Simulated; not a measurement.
# The band structure of MoTe₂, by element

Two layers of MoTe₂, a = 3.518 Å in the plane. Calculated with the PBE functional (a plane-wave cutoff of 420 eV and 12 × 12 × 1 k-points). The size of the dots shows how much of each state lies on each element, as shares of the weight projected on atoms.

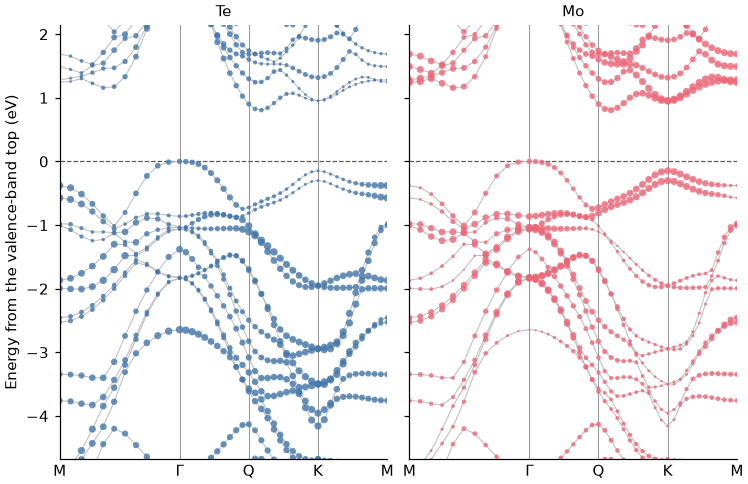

At the valence-band top, at Γ, 50 % of the weight lies on Te and 50 % on Mo. At the conduction-band bottom, between Q and K (about 18 % of the way from Q), 66 % of the weight lies on Mo and 34 % on Te. Along this path the valence-band top lies at Γ and the conduction-band bottom between Q and K (about 18 % of the way from Q). The gap between them is 0.81 eV and indirect; the smallest vertical gap is 1.10 eV, at K. Spin–orbit coupling is left out.

Cost of the run (SCF, fields at the nuclei and bands, PBE+D3(BJ), Te2Mo, 6 atoms, k-mesh 12×12×1, cutoff 420 eV): 11 s of wall time on 4 threads of Arm Neoverse V2, shared host.
